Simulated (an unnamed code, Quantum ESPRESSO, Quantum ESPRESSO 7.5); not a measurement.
## Charging Cd(0001), 4 layers

Wanted: the capacitance of Cd(0001), 4 layers by the effective screening medium.

Main program and level: Quantum ESPRESSO 7.5; plane-wave DFT, PBE, GBRV ultrasoft pseudopotentials (geometry by the unnamed code with PAW datasets; geometry under PBE).

**Measured values to reproduce.**

For Cd (polycrystalline sample, no single face), “Anisotropic work function of elemental crystals” (2019, arxiv:1902.07811) quotes earlier work: work function, loosely compared (polycrystalline sample, no single face) 4.08 eV.

## (1) Starting point

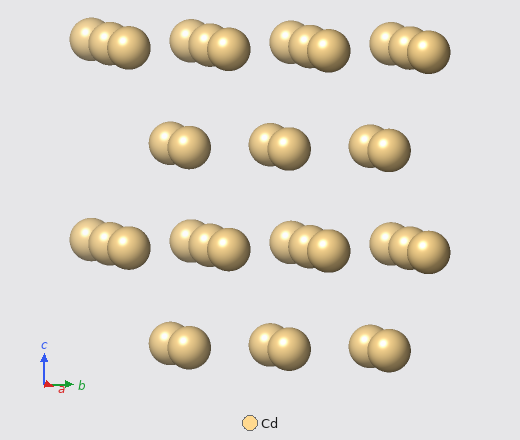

The starting structure, seen from the side, with the c axis up (cadmium orange). 2×3×1 cells are drawn. Some periodic images of atoms are drawn too.

The cell holds 4 atoms: 4 Cd. Cell: a = 2.980 Å, b = 2.980 Å, c = 23.430 Å, α = 90.0°, β = 90.0°, γ = 60.0°. It derives from Cd. Vacuum lies along c.

## (2) Geometry from the unnamed code

The geometry comes first, from a plane-wave PAW code, so that the later runs on this slab share one structure.

The input, input.yaml:

```yaml
crystal:
  lattice:
    - [2.98, 0.0, 0.0]
    - [1.49, 2.5807557033, 0.0]
    - [0.0, 0.0, 23.43042]
  atoms:
    - { symbol: Cd, position: [0.6666666667, 0.6666666667, 0.3200966948] }
    - { symbol: Cd, position: [0.0, 0.0, 0.4400322316] }
    - { symbol: Cd, position: [0.6666666667, 0.6666666667, 0.5599677684] }
    - { symbol: Cd, position: [0.0, 0.0, 0.6799033052] }
kpoints:
  mp_grid: { grid: [12, 12, 1] }
hamiltonian:
  xc: pbe
scf:
  occupations: { method: fermi_dirac, width: 0.1 }
  convergence: { dr2_threshold: 1.0e-08 }
efield:
  axis: 3
  dipole_correction: true
  ramp_position: 0.97
  ramp_width: 0.04
relax:
  f_tol: 0.01
  constraints: [{ sites: [0, 1] }]
output:
  write_potential: true
  write_density: true
  volumetric_format: npy
```

Run with:

```bash
$ dft run input.yaml --threads 4 --pin off --max-ram 8192MiB --backend cpu --events-out ev --progress --plain --runs-dir out
```

Numbers of over 12 decimals in the logs are rounded to 6 here.

Log:

```text
Engine: dft, aarch64-unknown-linux-gnu
Pseudopotentials: kind: paw
Pseudopotential: Cd, paw, valence charge 20, recommended cutoff 420 eV (normal), Cd.paw
Functional definition: PBE
  parameter kappa = 0.804
  parameter beta = 0.066725
  exchange = pbe_x(kappa = kappa, mu = beta*pi^2/3)
  correlation = pbe_c(beta = beta)
Crystal: 4 atoms, lattice volume = 180.195 Å³
Basis set: ecut = 420 eV, 3427 PW (Γ), exchange–correlation on 40×40×320 points (8 copies of the dense FFT grid, shifted against one another)
Bands: 48, of which v1, the nominal top of the filled ones, is band 40 counted from 1 (39 counted from 0)
Symmetry: 6 space group operations
k-points: 19 of 144 (time reversal used)
Non-local potential: Cd, projectors of the file, l = 0: 3, l = 1: 2, l = 2: 2, l = 3: 1
PAW form: soft (Blöchl's): semilocal exchange-correlation on the pseudo side does not see the compensation charge
PAW one-centre angular grid: Cd, 590 points (default); XC on 64 Gauss nodes
Initial density: superposition of atomic densities (neutral atoms: chi_scale 0, normalization atom), corrected by the library's trained network
Initial wavefunctions: pseudopotential atomic-orbital guess
Functional: x = pbe(κ = 0.804, μ = 0.219515), c = pbe(β = 0.066725)
SCF iter   1: F=—  HF=-33017.633704 eV  |F-HF|=—  |Δ(HF+E_count)|=         —  Δρ=1.46e-3  dr2=2.41e-2  ethr=1.77e-3  p=0.001 e·Å  D=1.18e-3 V/Å  ΔV_dip=-0.03 eV  dr2_dipole=1.37e-4  V_vac-E_F(+/−)=3.79/3.82 eV  ⟨swp⟩=9.1  Hψ=3867  notcnv=0  defer=8
efield: sawtooth ramp at fractional position 0.9700 (set: `efield.ramp_position`, or a place that a band, a saddle search or an elastic batch's reference lends), width 0.0400; the density the first Hamiltonian is built on has a dipole p = 0.001 e·Å; the dipole correction subtracts the counter field D = 1.18e-3 V/Å, which shifts the + side's vacuum level by -0.03 eV against the − side's; the planar-averaged density in the ramp window peaks in size at 5.4e-5 e/Å³
preconditioner: auto → LDOS  [metal: Δε(μ)=0.208 eV  Ē_g=12.134 eV  σ=0.100 eV  W_gap=0.42  n_scr=16 (ndim 8)  ℏωp=19.2 eV  f_vac=0.494  D(μ)=0.99/eV (n_scr^D=6)  β→1.0]
SCF iter   2: F=—  HF=-33017.632831 eV  |F-HF|=—  |Δ(HF+E_count)|=   8.72e-4  Δρ=1.52e-3  dr2=4.41e-3  ethr=3.01e-5  p=-0.000 e·Å  D=-1.81e-4 V/Å  ΔV_dip=0.00 eV  dr2_dipole=2.27e-6  V_vac-E_F(+/−)=3.73/3.73 eV  ⟨swp⟩=2.4  Hψ=1733  notcnv=0  defer=15
SCF iter   3: F=—  HF=-33017.631703 eV  |F-HF|=—  |Δ(HF+E_count)|=   1.13e-3  Δρ=6.15e-4  dr2=9.68e-4  ethr=5.51e-6  p=0.000 e·Å  D=4.22e-5 V/Å  ΔV_dip=-0.00 eV  dr2_dipole=6.08e-7  V_vac-E_F(+/−)=3.72/3.72 eV  ⟨swp⟩=2.1  Hψ=1492  notcnv=0  defer=15
SCF iter   4: F=—  HF=-33017.631504 eV  |F-HF|=—  |Δ(HF+E_count)|=   2.00e-4  Δρ=9.53e-5  dr2=5.75e-5  ethr=1.21e-6  p=0.000 e·Å  D=1.88e-5 V/Å  ΔV_dip=-0.00 eV  dr2_dipole=1.18e-7  V_vac-E_F(+/−)=3.71/3.71 eV  ⟨swp⟩=2.0  Hψ=1278  notcnv=0  defer=15
SCF iter   5: F=—  HF=-33017.631491 eV  |F-HF|=—  |Δ(HF+E_count)|=   1.31e-5  Δρ=3.67e-5  dr2=3.30e-6  ethr=7.19e-8  p=-0.000 e·Å  D=-4.96e-6 V/Å  ΔV_dip=0.00 eV  dr2_dipole=1.50e-10  V_vac-E_F(+/−)=3.71/3.71 eV  ⟨swp⟩=2.0  Hψ=1319  notcnv=0  defer=15
SCF iter   6: F=—  HF=-33017.631516 eV  |F-HF|=—  |Δ(HF+E_count)|=   2.54e-5  Δρ=9.16e-6  dr2=1.25e-7  ethr=4.12e-9  p=-0.000 e·Å  D=-9.84e-7 V/Å  ΔV_dip=0.00 eV  dr2_dipole=4.65e-13  V_vac-E_F(+/−)=3.71/3.71 eV  ⟨swp⟩=2.0  Hψ=1345  notcnv=0  defer=15
SCF iter   7: F=—  HF=-33017.631516 eV  |F-HF|=—  |Δ(HF+E_count)|=   1.89e-7  Δρ=3.98e-6  dr2=5.47e-8  ethr=1.56e-10  p=0.000 e·Å  D=3.05e-7 V/Å  ΔV_dip=-0.00 eV  dr2_dipole=2.23e-11  V_vac-E_F(+/−)=3.71/3.71 eV  ⟨swp⟩=2.6  Hψ=1887  notcnv=0  defer=15
SCF iter   8: F=-33017.631516 eV  HF=-33017.631516 eV  |F-HF|=4.66e-10  |Δ(HF+E_count)|=   4.65e-9  Δρ=6.24e-7  dr2=5.83e-10  ethr=1.25e-11  p=0.000 e·Å  D=1.10e-6 V/Å  ΔV_dip=-0.00 eV  dr2_dipole=5.74e-12  V_vac-E_F(+/−)=3.71/3.71 eV  ⟨swp⟩=6.7  Hψ=5613  notcnv=0
SCF 1 converged in 8 iterations: F = -33017.631516 eV  dr2 = 5.83e-10
  greatest PAW one-centre occupation: 1.000 electrons in one spin orbital (limit 2), on the Cd atom at site 1 (counted from 0), in its partial waves of l = 0
relax step   1: F+E_penalty+E_count = -33017.63151633 eV  Δ(F+E_penalty+E_count) = +0.000e0 eV  max|allowed force component| = 9.971e-2 eV/Å  Δτ_max = 0.0000 Å  (8 SCF iters, accepted)
Initial density: handed on by an earlier stage of this run
Initial wavefunctions: those handed on with the density
iter 1 solved again at ethr=1.48e-5 eV; its pass at ethr=3.10e-3 eV (dr2=1.18e-2 eV) is discarded
SCF iter   1: F=—  HF=-33017.639825 eV  |F-HF|=—  |Δ(HF+E_count)|=         —  Δρ=2.33e-3  dr2=9.84e-3  ethr=1.48e-5  p=0.000 e·Å  D=1.15e-6 V/Å  ΔV_dip=-0.00 eV  dr2_dipole=3.95e-4  V_vac-E_F(+/−)=3.76/3.76 eV  ⟨swp⟩=2.0  Hψ=3572  notcnv=0  defer=17
efield: sawtooth ramp at fractional position 0.9700 (set: `efield.ramp_position`, or a place that a band, a saddle search or an elastic batch's reference lends), width 0.0400; the density the first Hamiltonian is built on has a dipole p = 0.000 e·Å; the dipole correction subtracts the counter field D = 1.15e-6 V/Å, which shifts the + side's vacuum level by -0.00 eV against the − side's; the planar-averaged density in the ramp window peaks in size at 7.0e-7 e/Å³
preconditioner: auto → LDOS  [insulator: Δε(μ)=0.266 eV  Ē_g=12.086 eV  σ=0.100 eV  W_gap=0.52  n_scr=16 (ndim 8)  ℏωp=19.2 eV  f_vac=0.487  D(μ)=0.80/eV (n_scr^D=6)  ε∞_Penn≈3.5  β→1.0]
SCF iter   2: F=—  HF=-33017.642252 eV  |F-HF|=—  |Δ(HF+E_count)|=   2.43e-3  Δρ=1.33e-3  dr2=9.54e-3  ethr=1.23e-5  p=0.004 e·Å  D=4.11e-3 V/Å  ΔV_dip=-0.10 eV  dr2_dipole=1.26e-3  V_vac-E_F(+/−)=3.62/3.72 eV  ⟨swp⟩=2.1  Hψ=1481  notcnv=0  defer=17
SCF iter   3: F=—  HF=-33017.640549 eV  |F-HF|=—  |Δ(HF+E_count)|=   1.70e-3  Δρ=3.21e-4  dr2=2.87e-4  ethr=1.19e-5  p=0.001 e·Å  D=1.41e-3 V/Å  ΔV_dip=-0.03 eV  dr2_dipole=2.77e-6  V_vac-E_F(+/−)=3.70/3.73 eV  ⟨swp⟩=2.0  Hψ=1373  notcnv=0  defer=17
SCF iter   4: F=—  HF=-33017.640583 eV  |F-HF|=—  |Δ(HF+E_count)|=   3.34e-5  Δρ=1.46e-4  dr2=8.38e-5  ethr=3.59e-7  p=0.002 e·Å  D=1.90e-3 V/Å  ΔV_dip=-0.04 eV  dr2_dipole=4.58e-6  V_vac-E_F(+/−)=3.68/3.72 eV  ⟨swp⟩=2.0  Hψ=1424  notcnv=0  defer=17
SCF iter   5: F=—  HF=-33017.640548 eV  |F-HF|=—  |Δ(HF+E_count)|=   3.45e-5  Δρ=2.15e-5  dr2=1.21e-6  ethr=1.05e-7  p=0.002 e·Å  D=1.78e-3 V/Å  ΔV_dip=-0.04 eV  dr2_dipole=1.72e-8  V_vac-E_F(+/−)=3.68/3.72 eV  ⟨swp⟩=2.0  Hψ=1349  notcnv=0  defer=17
SCF iter   6: F=—  HF=-33017.640564 eV  |F-HF|=—  |Δ(HF+E_count)|=   1.63e-5  Δρ=8.48e-6  dr2=1.18e-7  ethr=1.52e-9  p=0.002 e·Å  D=1.81e-3 V/Å  ΔV_dip=-0.04 eV  dr2_dipole=1.15e-8  V_vac-E_F(+/−)=3.68/3.72 eV  ⟨swp⟩=2.1  Hψ=1409  notcnv=0  defer=18
SCF iter   7: F=-33017.640564 eV  HF=-33017.640564 eV  |F-HF|=3.49e-9  |Δ(HF+E_count)|=   8.96e-8  Δρ=2.10e-6  dr2=6.01e-9  ethr=1.25e-11  p=0.002 e·Å  D=1.81e-3 V/Å  ΔV_dip=-0.04 eV  dr2_dipole=2.37e-10  V_vac-E_F(+/−)=3.68/3.72 eV  ⟨swp⟩=7.0  Hψ=5919  notcnv=0
SCF 2 converged in 7 iterations: F = -33017.640564 eV  dr2 = 6.01e-9
relax step   2: F+E_penalty+E_count = -33017.64056435 eV  Δ(F+E_penalty+E_count) = -9.048e-3 eV  max|allowed force component| = 6.113e-3 eV/Å  Δτ_max = 0.1781 Å  (7 SCF iters, accepted)
SCF iter   1: F=—  HF=-33017.640583 eV  |F-HF|=—  |Δ(HF+E_count)|=         —  Δρ=1.64e-4  dr2=4.32e-5  ethr=5.64e-7  p=0.002 e·Å  D=1.81e-3 V/Å  ΔV_dip=-0.04 eV  dr2_dipole=2.46e-6  V_vac-E_F(+/−)=3.69/3.73 eV  ⟨swp⟩=4.5  Hψ=2139  notcnv=0  defer=19
efield: sawtooth ramp at fractional position 0.9700 (set: `efield.ramp_position`, or a place that a band, a saddle search or an elastic batch's reference lends), width 0.0400; the density the first Hamiltonian is built on has a dipole p = 0.002 e·Å; the dipole correction subtracts the counter field D = 1.81e-3 V/Å, which shifts the + side's vacuum level by -0.04 eV against the − side's; the planar-averaged density in the ramp window peaks in size at 1.2e-6 e/Å³
preconditioner: auto → LDOS  [insulator: Δε(μ)=0.248 eV  Ē_g=12.066 eV  σ=0.100 eV  W_gap=0.51  n_scr=16 (ndim 8)  ℏωp=19.2 eV  f_vac=0.486  D(μ)=0.80/eV (n_scr^D=6)  ε∞_Penn≈3.5  β→1.0]
SCF iter   2: F=—  HF=-33017.640591 eV  |F-HF|=—  |Δ(HF+E_count)|=   8.25e-6  Δρ=9.10e-5  dr2=4.65e-5  ethr=5.40e-8  p=0.002 e·Å  D=1.94e-3 V/Å  ΔV_dip=-0.05 eV  dr2_dipole=1.02e-5  V_vac-E_F(+/−)=3.68/3.73 eV  ⟨swp⟩=2.1  Hψ=1673  notcnv=0  defer=19
SCF iter   3: F=—  HF=-33017.640581 eV  |F-HF|=—  |Δ(HF+E_count)|=   1.00e-5  Δρ=2.19e-5  dr2=2.10e-6  ethr=5.40e-8  p=0.002 e·Å  D=1.80e-3 V/Å  ΔV_dip=-0.04 eV  dr2_dipole=8.29e-9  V_vac-E_F(+/−)=3.68/3.73 eV  ⟨swp⟩=2.0  Hψ=1342  notcnv=0  defer=19
SCF iter   4: F=—  HF=-33017.640601 eV  |F-HF|=—  |Δ(HF+E_count)|=   2.01e-5  Δρ=1.28e-5  dr2=6.09e-7  ethr=2.62e-9  p=0.002 e·Å  D=1.81e-3 V/Å  ΔV_dip=-0.04 eV  dr2_dipole=2.49e-8  V_vac-E_F(+/−)=3.68/3.73 eV  ⟨swp⟩=2.3  Hψ=1539  notcnv=0  defer=19
SCF iter   5: F=—  HF=-33017.640601 eV  |F-HF|=—  |Δ(HF+E_count)|=   1.27e-7  Δρ=1.81e-6  dr2=1.69e-8  ethr=7.61e-10  p=0.002 e·Å  D=1.82e-3 V/Å  ΔV_dip=-0.04 eV  dr2_dipole=2.03e-12  V_vac-E_F(+/−)=3.68/3.73 eV  ⟨swp⟩=2.0  Hψ=1352  notcnv=0  defer=19
SCF iter   6: F=-33017.640601 eV  HF=-33017.640601 eV  |F-HF|=1.10e-9  |Δ(HF+E_count)|=   2.36e-9  Δρ=6.10e-7  dr2=1.40e-9  ethr=1.25e-11  p=0.002 e·Å  D=1.82e-3 V/Å  ΔV_dip=-0.04 eV  dr2_dipole=1.73e-10  V_vac-E_F(+/−)=3.68/3.73 eV  ⟨swp⟩=8.3  Hψ=5335  notcnv=0
SCF 3 converged in 6 iterations: F = -33017.640601 eV  dr2 = 1.40e-9
relax step   3: F+E_penalty+E_count = -33017.64060087 eV  Δ(F+E_penalty+E_count) = -3.653e-5 eV  max|allowed force component| = 6.479e-4 eV/Å  Δτ_max = 0.0100 Å  (6 SCF iters, accepted)
NSCF: frozen V_eff on 19 k-points
the band table was solved once a step of the walk had ended and its energy, with any forces and stress, was formed, with the checks that follow a solve (4176 applications of the Hamiltonian). They found nothing against the state; the energy, forces and stress were not computed again (output.eigenvalues in the input reference)
WARN: The output density's exchange-correlation potential varies sharply where the density is thin. Do not read a vacuum level from v_tot or v_xc, or from such a field of the output density. On a cell that repeats whose density bears no net charge and no dipole along the vacuum's axis use v_es (v_loc + v_h of the components); under efield.dipole_correction with no amplitude use v_es + v_field, which holds any externa [...]
SCF converged after 6 iterations
Free energy (F): -33017.640601 eV
Harris-Foulkes:  -33017.640601 eV  (|F-HF|=1.10e-9)
Internal energy: -33017.613205 eV  (E = F + TS)
E sigma→0 (E₀):  -33017.626903 eV
Entropy (-TS):   -0.027396 eV (-6.849 meV/atom)
Fermi energy:    5.146551 eV
Dipole field:    D = 0.001799 V/Å  (p = 0.001791 e·Å, saw-weighted, corrected)
Work function:   Φ+ = 3.6833 eV   Φ− = 3.7254 eV
Levels:          The Fermi level and band energies are counted from a zero that moves with the ramp; work functions are not
--- Per-component energies (eV) ---
  E_band       = -2340.502791
  E_kinetic    = 2018.428447
  E_local      = -91965.505028  (includes V_loc(G=0)·N_el)
  E_nonlocal   = 127.807466
  E_hartree    = 45259.657342
  E_xc         = -708.076243
  E_vxc        = -888.048609  (∫ρ·V_xc dr)
  E_paw        = -16327.748756  (= ΣΔE_a)
  E_vpaw       = -2152.455636  (= ΣTr[D̂ρ^β])
  E_aug_tail   = 0.000057  (compensation charges beyond the density's cutoff)
  E_efield     = 0.000002  (sawtooth field / dipole correction)
  E_vefield    = -0.044147  (∫n·V_field dr)
  E_ewald      = 28577.823510
  E_smearing   = -0.027396  (= −TS)
  E_closure    = 0.000000  (closes the sum)
  Σ components = -33017.640601   (vs F -33017.640601, Δ=0.00e0)
--- Forces (eV/Å), atoms counted from 1 ---
  atom   1  Cd    -0.00000000     0.00000000    -0.09583547
  atom   2  Cd     0.00000000    -0.00000000     0.09589008
  atom   3  Cd    -0.00000000     0.00000000    -0.00064788
  atom   4  Cd     0.00000000    -0.00000000     0.00058285
  max |Σ_I F_I| component: 1.04e-5 eV/Å
--- Band table (eV; the first three rows and the last of 19) ---
  k-point 0: bands = [... 36 lower, -3.3101, -2.5014, -1.0990, 0.6439, 3.0020, 5.3412, 7.6217, 8.7326, ... 4 higher]
  k-point 1: bands = [... 36 lower, -3.1237, -2.3179, -0.9293, 0.7800, 3.2356, 5.5229, 7.7783, 8.8918, ... 4 higher]
  k-point 2: bands = [... 36 lower, -2.6179, -1.8014, -0.4345, 1.1973, 3.9006, 6.0579, 8.2439, 9.3673, ... 4 higher]
  k-point 18: bands = [... 36 lower, 5.4666, 5.4937, 5.9016, 6.1573, 6.1894, 6.6259, 7.3409, 7.3639, ... 4 higher]
--- Relaxed structure (3 steps of the walk, 3 accepted, 0 SCFs on fresh bases) ---
  F+E_penalty+E_count = -33017.64060087 eV   max|allowed force component| = 6.479e-4 eV/Å
  atoms:
    - { symbol: Cd, position: [0.666667, 0.666667, 0.320097] }
    - { symbol: Cd, position: [0.0, 0.0, 0.440032] }
    - { symbol: Cd, position: [0.666667, 0.666667, 0.564313] }
    - { symbol: Cd, position: [0, 0, 0.687930] }
```

Wall time 8.9 s (4 threads of Arm Neoverse V2, shared host); peak memory 0.5 GiB; 34 s of CPU time.

Relaxation path:

| step | energy less that of the first step (eV) | largest force component (eV/Å) |
| --- | --- | --- |
| 1 | 0.0000 | 0.0997 |
| 2 | -0.0090 | 0.0061 |
| 3 | -0.0091 | 0.0006 |

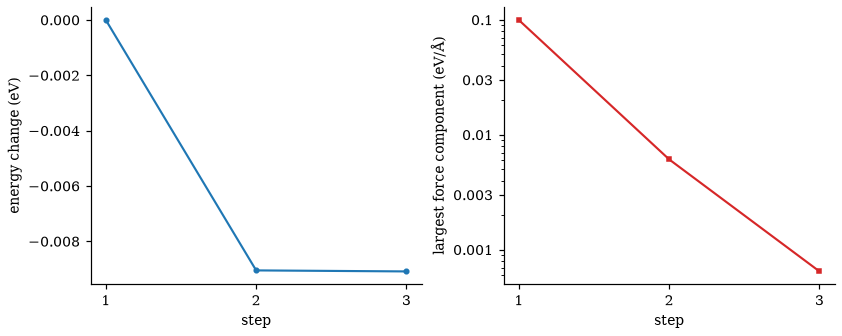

Energy and largest force along the relaxation.

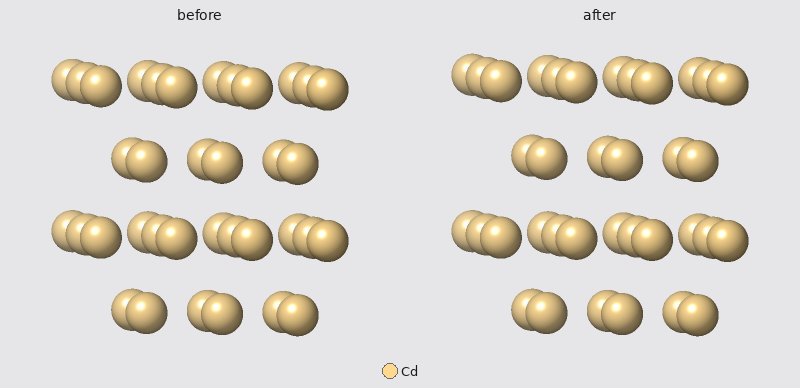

Before and after, at one scale.

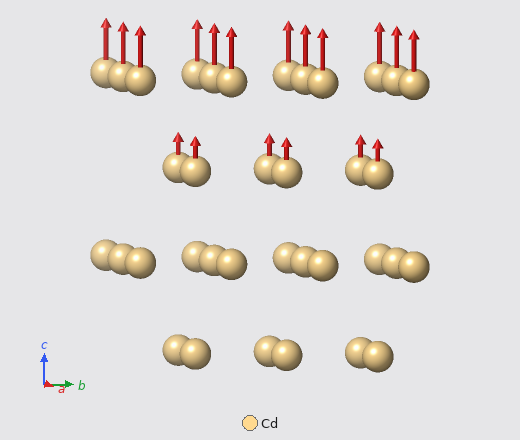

Displacements in the relaxation, exaggerated; the longest in the cell stands for 0.19 Å. 2×3×1 cells are drawn. Some periodic images of atoms are drawn too.

The atoms that moved most (Å):

| atom | dx | dy | dz | length |
| --- | --- | --- | --- | --- |
| Cd4 | 0.000 | 0.000 | 0.188 | 0.188 |
| Cd3 | 0.000 | 0.000 | 0.102 | 0.102 |

Final coordinates:

```xyz
4
Lattice="2.9800 0.0000 0.0000 1.4900 2.5808 0.0000 0.0000 0.0000 23.4304" Properties=species:S:1:pos:R:3
Cd    2.9800    1.7205    7.5000
Cd    0.0000    0.0000   10.3101
Cd    2.9800    1.7205   13.2221
Cd    0.0000    0.0000   16.1185
```

The relaxation lowers the energy by 2 meV an atom. Held were the atoms numbered 1 and 2; the forces quoted are those on the free ones.

Read from the output:

| Property | Result |
| --- | --- |
| free energy | -33017.6406 eV |
| energy at zero smearing | -33017.6269 eV |
| smearing term TS | 0.02740 eV |
| Fermi energy | 5.147 eV |
| symmetry operations | 6 |
| work function of the upper face | 3.683 eV |
| work function of the lower face | 3.725 eV |
| dipole along the normal | 0.001791 e·Å |

(Continued in part 2 of 5.)

[Logs are printed without paths, hosts, clocks, repeated set-up lines and the standing remarks that a program may print on its own settings, such as how far it seeks lower states.]

[Hosts, paths, dates, database ids (printed as entryN), source tags and the programs' standing remarks are cut or masked in the printed files.]

[Maps of the electrostatic potential energy from the unnamed code leave out the sawtooth potential of an applied field or a dipole correction, so their vacuum need not be flat; planar profiles and work functions include it.]
